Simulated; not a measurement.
# SrGaGeH: band edges against volume, part 2 of 4

How does the volume move the gap of SrGaGeH? The cell was relaxed beforehand at this level; its volume lies 9.0 % under that of the starting entry.

DFT LDA, scalar-relativistic, plane waves, PAW.

So far, gap on the ground-state mesh (eV): step 2 (tighter thresholds) 0.343.

## Step 4: Band mesh and path, band mesh 12×12×8, V/V0 1.06

A mesh of 12×12×8 points at fixed density shows where the extrema lie and feeds the interpolation.

The input, input.yaml:

```yaml
crystal:
  lattice:
    - [4.2011682535, 0.0, 0.0]
    - [-2.1005841267, 3.6383184331, 0.0]
    - [0.0, 0.0, 4.9540546323]
  atoms:
    - { symbol: Sr, position: [0.3333333333, 0.6666666667, -0.0015888806] }
    - { symbol: Ga, position: [0.0, 0.0, 0.5560709543] }
    - { symbol: Ge, position: [0.6666666667, 0.3333333333, 0.4362344076] }
    - { symbol: H, position: [0.0, 0.0, 0.9078835187] }
kpoints:
  mp_grid: { grid: [12, 12, 8] }
  band_path:
    path:
      - [[0.0, 0.0, 0.0], [0.5, 0.0, 0.0], [0.33333333, 0.33333333, 0.0], [0.0, 0.0, 0.0], [0.0, 0.0, 0.5], [0.5, 0.0, 0.5], [0.33333333, 0.33333333, 0.5], [0.0, 0.0, 0.5]]
      - [[0.5, 0.0, 0.5], [0.5, 0.0, 0.0]]
      - [[0.33333333, 0.33333333, 0.5], [0.33333333, 0.33333333, 0.0]]
    npoints: 8
hamiltonian:
  xc: lda
scf:
  occupations: { method: gaussian, width: 0.01 }
  n_extra_bands: 10
output:
  eigenvalues: true
  boltztrap: { nscf_kmesh: [12, 12, 8] }
checkpoint:
  read: start.run
  write: ck
  compress: false
  write_wavefunctions: false
  write_every: 100000
```

On the command line:

```
dft run input.yaml --threads 4 --pin off --max-ram 8192MiB --backend cpu --events-out ev --progress --plain --runs-dir out
```

Numbers of over 12 decimals in the logs are rounded to 6 here.

Log:

```text
[...]
Crystal: 4 atoms, lattice volume = 75.724 Å³
Basis set: ecut = 420 eV, 1463 PW (Γ)
Bands: 29, of which v1, the nominal top of the filled ones, is band 19 counted from 1 (18 counted from 0)
Symmetry: 6 space group operations
[...]
k-points: 131 of 1152 (time reversal used)
[...]
Stability of the state it starts from, as read at its close in the unpolarized treatment: not read negative (Ritz values of 1 − χ₀K, real part plus size of imaginary part, from 1.0 to 1.0, by its mixing steps under the symmetry group of the SCF that read it)
[...]
SCF iter   3: F=-11384.858343 eV  HF=-11384.858343 eV  |F-HF|=6.68e-10  |Δ(HF+E_count)|=   1.09e-9  Δρ=1.38e-6  dr2=6.74e-10  ethr=4.46e-12  ⟨swp⟩=1.0  Hψ=8778  notcnv=0
SCF 1 converged in 3 iterations: F = -11384.858343 eV  dr2 = 6.74e-10
[...]
NSCF: frozen V_eff on 75 k-points
[...]
SCF converged after 3 iterations
Free energy (F): -11384.858343 eV
[...]
Internal energy: -11384.858343 eV  (E = F + TS)
E sigma→0 (E₀):  -11384.858343 eV
Fermi energy:    8.803434 eV
[...]
--- Band table (eV; the first three rows and the last of 131) ---
  k-point 0: bands = [... 15 lower, 3.7320, 6.7276, 7.9685, 7.9685, 9.2610, 11.9999, 11.9999, 12.6904, ... 6 higher]
  k-point 1: bands = [... 15 lower, 3.4515, 6.9899, 8.0293, 8.0293, 9.3274, 11.5561, 11.5561, 12.6131, ... 6 higher]
  k-point 2: bands = [... 15 lower, 2.8719, 7.5512, 8.1950, 8.1950, 9.4318, 10.9719, 10.9719, 12.0706, ... 6 higher]
  k-point 130: bands = [... 15 lower, 1.3434, 4.4370, 5.4364, 7.2055, 10.8559, 12.4609, 12.8453, 13.4649, ... 6 higher]
```

Elapsed: 14 s, on 4 threads of Arm Neoverse V2, shared host; peak memory 0.59 GiB; 55 s of CPU time.

The column dr2 measures how far the density is from self-consistency, as an energy; F and HF (Harris–Foulkes) agree once it is small.

Electronic bands along the path, in eV, zero at the Fermi level of the run; v1 is the highest filled band, c1 the lowest empty one:

| point | v3 | v2 | v1 | c1 | c2 | c3 | c4 |
| --- | --- | --- | --- | --- | --- | --- | --- |
| Γ | -2.08 | -0.83 | -0.83 | 0.46 | 3.20 | 3.20 | 3.89 |
| M | -3.63 | -1.87 | -1.06 | 0.27 | 1.38 | 2.55 | 2.97 |
| K | -4.10 | -3.19 | -1.11 | 0.57 | 2.36 | 3.78 | 5.15 |
| Γ | -2.08 | -0.83 | -0.83 | 0.46 | 3.20 | 3.20 | 3.89 |
| A | -0.30 | -0.30 | -0.17 | 0.17 | 1.57 | 1.57 | 2.63 |
| L | -4.57 | -2.23 | -1.97 | 1.17 | 2.90 | 3.95 | 4.98 |
| H | -4.37 | -3.37 | -1.60 | 2.05 | 3.66 | 4.04 | 4.66 |
| A | -0.30 | -0.30 | -0.17 | 0.17 | 1.57 | 1.57 | 2.63 |
| jump to L | -4.57 | -2.23 | -1.97 | 1.17 | 2.90 | 3.95 | 4.98 |
| M | -3.63 | -1.87 | -1.06 | 0.27 | 1.38 | 2.55 | 2.97 |
| jump to H | -4.37 | -3.37 | -1.60 | 2.05 | 3.66 | 4.04 | 4.66 |
| K | -4.10 | -3.19 | -1.11 | 0.57 | 2.36 | 3.78 | 5.15 |

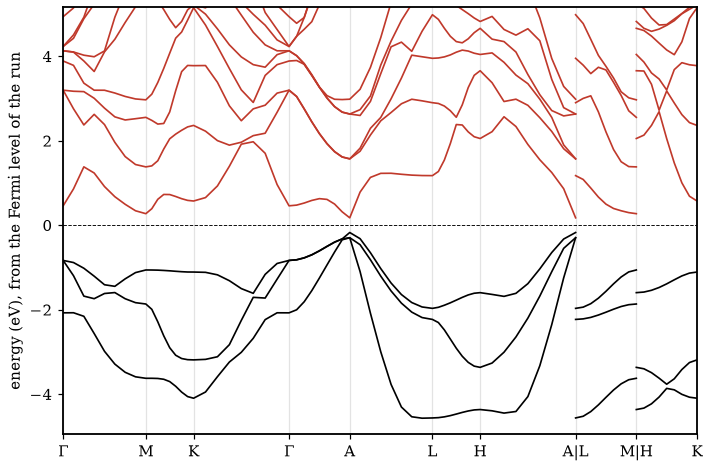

Electronic bands along the path; lines of filled and empty bands in two colours.

On this path the gap is direct, 0.35 eV, with the valence top at A and the conduction bottom at A.

## Step 5: Curvature at the band edges, V/V0 1.06

Central differences along 13 directions give the curvature at each extremum. Two step lengths are used, which the caption names.

input.yaml, the sections that differ from step 4:

```yaml
kpoints:
  mp_grid: { grid: [12, 12, 8] }
output:
  eigenvalues: true
  eigenstates:
    kpoints:
      - [0.0, 0.0, -0.5]
      - [0.005349094, -0.002674547, -0.5]
      - [0.0, 0.004632451, -0.5]
      - [0.0, 0.0, -0.493692302]
      - [0.00378238, 0.001384447, -0.5]
      - [0.00378238, -0.005166828, -0.5]
      - [0.00378238, -0.00189119, -0.495539784]
      - [0.00378238, -0.00189119, -0.504460216]
      [... 204 more points cut here ...]
# crystal, hamiltonian, scf, checkpoint: as in step 4
```

Log:

```text
[...]
Crystal: 4 atoms, lattice volume = 75.724 Å³
Basis set: ecut = 420 eV, 1463 PW (Γ)
Bands: 29, of which v1, the nominal top of the filled ones, is band 19 counted from 1 (18 counted from 0)
Symmetry: 6 space group operations
[...]
k-points: 131 of 1152 (time reversal used)
[...]
SCF iter   3: F=-11384.858343 eV  HF=-11384.858343 eV  |F-HF|=6.68e-10  |Δ(HF+E_count)|=   1.09e-9  Δρ=1.38e-6  dr2=6.74e-10  ethr=4.46e-12  ⟨swp⟩=1.0  Hψ=8778  notcnv=0
SCF 1 converged in 3 iterations: F = -11384.858343 eV  dr2 = 6.74e-10
[...]
SCF converged after 3 iterations
Free energy (F): -11384.858343 eV
[...]
Internal energy: -11384.858343 eV  (E = F + TS)
E sigma→0 (E₀):  -11384.858343 eV
Fermi energy:    8.803434 eV
[...]
--- Band table (eV; the first three rows and the last of 131) ---
  k-point 0: bands = [... 15 lower, 3.7320, 6.7276, 7.9685, 7.9685, 9.2610, 11.9999, 11.9999, 12.6904, ... 6 higher]
  k-point 1: bands = [... 15 lower, 3.4515, 6.9899, 8.0293, 8.0293, 9.3274, 11.5561, 11.5561, 12.6131, ... 6 higher]
  k-point 2: bands = [... 15 lower, 2.8719, 7.5512, 8.1950, 8.1950, 9.4318, 10.9719, 10.9719, 12.0706, ... 6 higher]
  k-point 130: bands = [... 15 lower, 1.3434, 4.4370, 5.4364, 7.2055, 10.8559, 12.4609, 12.8453, 13.4649, ... 6 higher]
```

Run time: 16 s. Hardware: 4 threads; peak memory 0.59 GiB.

This step gave:

- gap: 0.3485 eV
- least direct gap at the extrema: 0.3485 eV

Principal masses from central differences at 0.008 and 0.03 1/Å; none where several bands meet, where no mass tensor could be fitted or where the gap at the point is too small for a parabola. Band extrema:

| band | point | k1 | k2 | k3 | valleys in the zone | degeneracy | E - E_VBM (eV) | direct gap there (eV) | m1 (m_e) | m2 (m_e) | m3 (m_e) | DOS mass of one valley (m_e) | conductivity mass (m_e) | non-parabolicity (1/eV) |
| --- | --- | --- | --- | --- | --- | --- | --- | --- | --- | --- | --- | --- | --- | --- |
| conduction | A | 0 | 0 | -0.5 | 1 | 1 | 0.3485 | 0.3485 | 0.0239 | 0.0239 | 0.108 | 0.0396 | 0.0323 | 2.4 |
| conduction | M | 0 | -0.5 | 0 | 3 | 1 | 0.4464 | 1.334 | 0.112 | 0.352 | 16.2 | 0.861 | 0.253 | 0.63 |
| conduction | Γ | 0 | 0 | 0 | 1 | 1 | 0.6318 | 1.292 | 0.0826 | 0.0826 | 1.29 | 0.207 | 0.12 | 0.7 |
| valence | A | 0 | 0 | -0.5 | 1 | 1 | 0 | 0.3485 | 0.0993 | 0.296 | 0.296 | 0.206 | 0.178 | 19 |

Cartesian directions of the cell. Directional masses, by row:

| band | point | branch from the edge | offset from the edge (eV) | m along 100 (m_e) | m along 010 (m_e) | m along 001 (m_e) | m along 110 (m_e) | m along 101 (m_e) | m along 011 (m_e) | m along 111 (m_e) |
| --- | --- | --- | --- | --- | --- | --- | --- | --- | --- | --- |
| conduction | A | 1 | 0 | 0.024 | 0.024 | 0.11 | 0.024 | 0.0391 | 0.0392 | 0.0323 |
| conduction | M | 1 | 0 | 0.112 | 0.588 | 0.843 | 0.188 | 0.197 | 11.4 | 0.329 |
| conduction | Γ | 1 | 0 | 0.0826 | 0.0826 | 1.31 | 0.0826 | 0.155 | 0.155 | 0.12 |
| valence | A | 1 | 0 | 0.288 | 0.288 | 0.0966 | 0.288 | 0.151 | 0.152 | 0.18 |

The band alignment (eV, zero at the valence-band maximum):

|  | energy (eV) |
| --- | --- |
| conduction A | 0.35 |
| conduction M | 0.45 |
| conduction Γ | 0.63 |
| valence A | 0.00 |

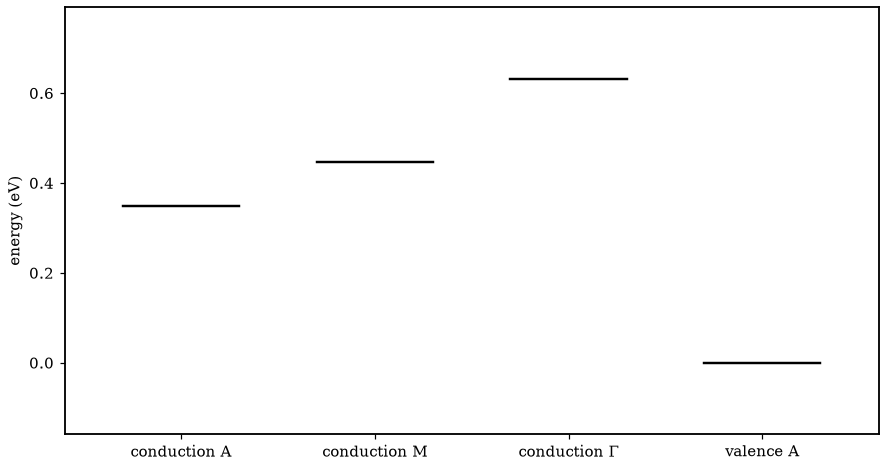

Band alignment.

At V/V0 = 1.06 the gap is 0.35 eV, from A to A.

## Step 6: Another volume, V/V0 1.03

The next volume of the series.

The cell differs from the one that the last finished run ended in (c 4.954 → 4.832 Å; other edges change by under 0.2 %).

The input, input.yaml:

```yaml
crystal:
  lattice:
    - [4.1934105311, 0.0, 0.0]
    - [-2.0967052655, 3.6316000485, 0.0]
    - [0.0, 0.0, 4.8316730424]
  atoms:
    - { symbol: Sr, position: [0.3333333333, 0.6666666667, -0.0039450138] }
    - { symbol: Ga, position: [0.0, 0.0, 0.553486715] }
    - { symbol: Ge, position: [0.6666666667, 0.3333333333, 0.4339873796] }
    - { symbol: H, position: [0.0, 0.0, 0.9150709192] }
kpoints:
  mp_grid: { grid: [12, 12, 8] }
hamiltonian:
  xc: lda
scf:
  occupations: { method: gaussian, width: 0.02 }
output:
  forces: true
  stress: true
  eigenvalues: true
relax:
  adjacent_minimum: "off"
  f_tol: 0.001
  max_steps: 60
  cell: { stress_tol: 0.02, fix: [volume] }
```

Log:

```text
[...]
Crystal: 4 atoms, lattice volume = 73.581 Å³
Basis set: ecut = 420 eV, 1427 PW (Γ)
Bands: 23, of which v1, the nominal top of the filled ones, is band 19 counted from 1 (18 counted from 0)
Symmetry: 6 space group operations
[...]
k-points: 131 of 1152 (time reversal used)
[...]
cell:  # Å, volume = 73.5805 Å³
    - [4.176683, -2.8752356906082425e-11, 0]
    - [-2.088341, 3.617114, -5.382577160708186e-19]
    - [0, -7.161265728290066e-19, 4.870452]
  atoms:
    - { symbol: Sr, position: [0.333333, 0.666667, -0.0026683] }
    - { symbol: Ga, position: [0, 0, 0.554890] }
    - { symbol: Ge, position: [0.666667, 0.333333, 0.435052] }
    - { symbol: H, position: [0, 1.8436002525721653e-19, 0.911327] }
[key lines of the parts left out:]
SCF converged after 7 iterations
Free energy (F): -11384.886679 eV
Fermi energy:    9.186970 eV
P = ⅓ Tr σ = -1.4679 GPa (-14.679 kbar)
```

Run time: 44 s. Hardware: 4 threads; peak memory 0.58 GiB.

Relaxation path:

| step | energy less that of the first step (eV) | largest force component (eV/Å) | pressure (GPa) | volume (Å³) |
| --- | --- | --- | --- | --- |
| 1 | 0.0000 | 0.0627 | -1.76 | 73.58 |
| 2 | -0.0019 | 0.0188 | -1.47 | 73.58 |
| 3 | -0.0018 | 0.0373 | -1.46 | 73.58 |
| 4 | -0.0020 | 0.0203 | -1.46 | 73.58 |
| 5 | -0.0020 | 0.0024 | -1.47 | 73.58 |
| 6 | -0.0020 | 0.0001 | -1.47 | 73.58 |
| 7* | -0.0020 | 0.0003 | -1.47 | 73.58 |

Relaxation steps marked * repeat the geometry before them on a plane-wave basis chosen anew for their cell, so energy and pressure can jump there. Relaxation step 3 was tried and not accepted.

The run keeps the 6 symmetry operations that it works with, so distortions that break them were not tested.

| conventional cell, symmetrised | before | after | change |
| --- | --- | --- | --- |
| a (Å) | 4.193 | 4.177 | -0.4 % |
| b (Å) | 4.193 | 4.177 | -0.4 % |
| c (Å) | 4.832 | 4.870 | +0.8 % |
| volume (Å³/atom) | 18.40 | 18.40 | +0.0 % |

The atoms that moved most (Å, as changes of fractional coordinates times the final cell):

| atom | dx | dy | dz | length |
| --- | --- | --- | --- | --- |
| H4 | 0.000 | 0.000 | -0.018 | 0.018 |
| Ga2 | 0.000 | 0.000 | 0.007 | 0.007 |
| Sr1 | 0.000 | 0.000 | 0.006 | 0.006 |
| Ge3 | 0.000 | 0.000 | 0.005 | 0.005 |

The relaxation ends with a largest force component of 3.2e-4 eV/Å.

## Step 7: Band mesh and path, band mesh 12×12×10, V/V0 1.03

The input, input.yaml:

```yaml
crystal:
  lattice:
    - [4.1766829758, 0.0, 0.0]
    - [-2.0883414879, 3.6171135606, 0.0]
    - [0.0, 0.0, 4.8704521043]
  atoms:
    - { symbol: Sr, position: [0.3333333333, 0.6666666667, -0.0026683009] }
    - { symbol: Ga, position: [0.0, 0.0, 0.5548899963] }
    - { symbol: Ge, position: [0.6666666667, 0.3333333333, 0.4350517511] }
    - { symbol: H, position: [0.0, 0.0, 0.9113265535] }
kpoints:
  mp_grid: { grid: [12, 12, 8] }
  band_path:
    path:
      - [[0.0, 0.0, 0.0], [0.5, 0.0, 0.0], [0.33333333, 0.33333333, 0.0], [0.0, 0.0, 0.0], [0.0, 0.0, 0.5], [0.5, 0.0, 0.5], [0.33333333, 0.33333333, 0.5], [0.0, 0.0, 0.5]]
      - [[0.5, 0.0, 0.5], [0.5, 0.0, 0.0]]
      - [[0.33333333, 0.33333333, 0.5], [0.33333333, 0.33333333, 0.0]]
    npoints: 8
hamiltonian:
  xc: lda
scf:
  occupations: { method: gaussian, width: 0.01 }
  n_extra_bands: 10
output:
  eigenvalues: true
  boltztrap: { nscf_kmesh: [12, 12, 10] }
checkpoint:
  read: start.run
  write: ck
  compress: false
  write_wavefunctions: false
  write_every: 100000
```

Log:

```text
[...]
Crystal: 4 atoms, lattice volume = 73.581 Å³
Basis set: ecut = 420 eV, 1427 PW (Γ)
Bands: 29, of which v1, the nominal top of the filled ones, is band 19 counted from 1 (18 counted from 0)
Symmetry: 6 space group operations
[...]
k-points: 131 of 1152 (time reversal used)
[...]
--- Band table (eV; the first three rows and the last of 131) ---
  k-point 0: bands = [... 15 lower, 4.0875, 7.0776, 8.2268, 8.2268, 9.6199, 12.3501, 12.3501, 13.1094, ... 6 higher]
  k-point 1: bands = [... 15 lower, 3.7892, 7.3464, 8.2913, 8.2913, 9.6987, 11.8849, 11.8849, 13.0290, ... 6 higher]
  k-point 2: bands = [... 15 lower, 3.1745, 7.9146, 8.4680, 8.4680, 9.8333, 11.2788, 11.2788, 12.4427, ... 6 higher]
  k-point 130: bands = [... 15 lower, 1.6071, 4.6897, 5.7133, 7.5027, 11.2851, 12.8971, 13.2890, 13.8828, ... 6 higher]
[key lines of the parts left out:]
SCF converged after 3 iterations
Free energy (F): -11384.886679 eV
Fermi energy:    9.187387 eV
```

The job ended after 15 s (4 threads; peak memory 0.58 GiB; 60 s of CPU time).

The electronic bands at the labelled points (eV, zero at the Fermi level of the run; v1 is the highest filled band, c1 the lowest empty one):

| point | v3 | v2 | v1 | c1 | c2 | c3 | c4 |
| --- | --- | --- | --- | --- | --- | --- | --- |
| Γ | -2.11 | -0.96 | -0.96 | 0.43 | 3.16 | 3.16 | 3.92 |
| M | -3.69 | -1.98 | -1.12 | 0.20 | 1.43 | 2.61 | 2.95 |
| K | -4.26 | -3.22 | -1.17 | 0.50 | 2.39 | 3.72 | 5.16 |
| Γ | -2.11 | -0.96 | -0.96 | 0.43 | 3.16 | 3.16 | 3.92 |
| A | -0.38 | -0.38 | -0.20 | 0.21 | 1.47 | 1.47 | 2.57 |
| L | -4.70 | -2.37 | -2.06 | 1.14 | 2.98 | 4.09 | 5.02 |
| H | -4.50 | -3.47 | -1.69 | 2.10 | 3.71 | 4.10 | 4.70 |
| A | -0.38 | -0.38 | -0.20 | 0.21 | 1.47 | 1.47 | 2.57 |
| jump to L | -4.70 | -2.37 | -2.06 | 1.14 | 2.98 | 4.09 | 5.02 |
| M | -3.69 | -1.98 | -1.12 | 0.20 | 1.43 | 2.61 | 2.95 |
| jump to H | -4.50 | -3.47 | -1.69 | 2.10 | 3.71 | 4.10 | 4.70 |
| K | -4.26 | -3.22 | -1.17 | 0.50 | 2.39 | 3.72 | 5.16 |

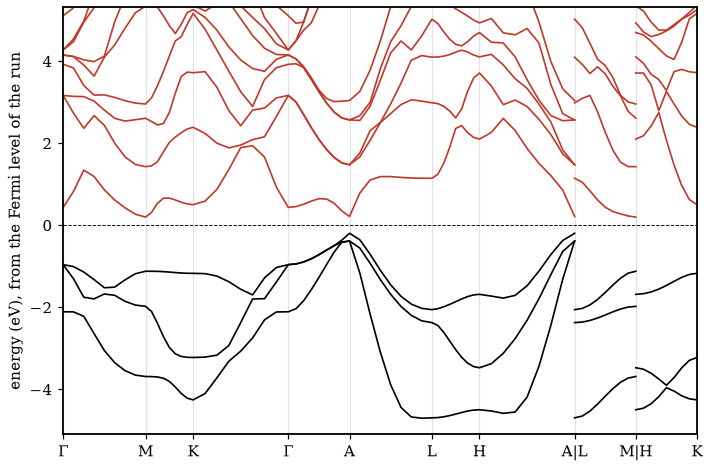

Electronic bands along the path; lines of filled and empty bands in two colours.

On this path the gap is indirect, 0.39 eV, with the valence top at A and the conduction bottom at M. The least direct gap is 0.41 eV.

## Step 8: Effective masses, V/V0 1.03

input.yaml, the sections that differ from step 7:

```yaml
kpoints:
  mp_grid: { grid: [12, 12, 8] }
output:
  eigenvalues: true
  eigenstates:
    kpoints:
      - [0.0, -0.5, 0.0]
      - [0.005317918, -0.502658959, 0.0]
      - [0.0, -0.495394548, 0.0]
      - [0.0, -0.5, 0.006201252]
      - [0.003760336, -0.498623622, 0.0]
      - [0.003760336, -0.505136714, 0.0]
      - [0.003760336, -0.501880168, 0.004384947]
      - [0.003760336, -0.501880168, -0.004384947]
      [... 204 more points cut here ...]
# crystal, hamiltonian, scf, checkpoint: as in step 7
```

Log:

```text
[...]
Crystal: 4 atoms, lattice volume = 73.581 Å³
Basis set: ecut = 420 eV, 1427 PW (Γ)
Bands: 29, of which v1, the nominal top of the filled ones, is band 19 counted from 1 (18 counted from 0)
Symmetry: 6 space group operations
[...]
k-points: 131 of 1152 (time reversal used)
[...]
--- Band table (eV; the first three rows and the last of 131) ---
  k-point 0: bands = [... 15 lower, 4.0875, 7.0776, 8.2268, 8.2268, 9.6199, 12.3501, 12.3501, 13.1094, ... 6 higher]
  k-point 1: bands = [... 15 lower, 3.7892, 7.3464, 8.2913, 8.2913, 9.6987, 11.8849, 11.8849, 13.0290, ... 6 higher]
  k-point 2: bands = [... 15 lower, 3.1745, 7.9146, 8.4680, 8.4680, 9.8333, 11.2788, 11.2788, 12.4427, ... 6 higher]
  k-point 130: bands = [... 15 lower, 1.6071, 4.6897, 5.7133, 7.5027, 11.2851, 12.8971, 13.2890, 13.8828, ... 6 higher]
[key lines of the parts left out:]
SCF converged after 3 iterations
Free energy (F): -11384.886679 eV
Fermi energy:    9.187387 eV
```

Wall time 14 s (4 threads); peak memory 0.58 GiB; 57 s of CPU time.

Principal masses from central differences at 0.008 and 0.03 1/Å; none where several bands meet, where no mass tensor could be fitted or where the gap at the point is too small for a parabola. Band extrema:

| band | point | k1 | k2 | k3 | valleys in the zone | degeneracy | E - E_VBM (eV) | direct gap there (eV) | m1 (m_e) | m2 (m_e) | m3 (m_e) | DOS mass of one valley (m_e) | conductivity mass (m_e) | non-parabolicity (1/eV) |
| --- | --- | --- | --- | --- | --- | --- | --- | --- | --- | --- | --- | --- | --- | --- |
| conduction | M | 0 | -0.5 | 0 | 3 | 1 | 0.3938 | 1.319 | 0.117 | 0.342 | 12.4 | 0.792 | 0.26 | - |
| conduction | A | 0 | 0 | -0.5 | 1 | 1 | 0.4086 | 0.4086 | 0.0293 | 0.0293 | 0.124 | 0.0475 | 0.0394 | 2 |
| conduction | Γ | 0 | 0 | 0 | 1 | 1 | 0.6293 | 1.393 | 0.0878 | 0.0878 | 1.15 | 0.207 | 0.127 | 0.66 |
| valence | A | 0 | 0 | -0.5 | 1 | 1 | 0 | 0.4086 | 0.111 | 0.269 | 0.269 | 0.201 | 0.183 | 11 |

At V/V0 = 1.03 the gap is 0.39 eV, from A to M, against 0.35 eV (A to A) at 1.06.

(Continued in part 3 of 4.)

[Launcher and loader lines and one remark on files are left out of these logs.]

[Logs are printed without paths, hosts, clocks, repeated set-up lines and the standing remarks that a program may print on its own settings, such as how far it seeks lower states.]

[Hosts, paths, dates, database ids (printed as entryN), source tags and the programs' standing remarks are cut or masked in the printed files.]
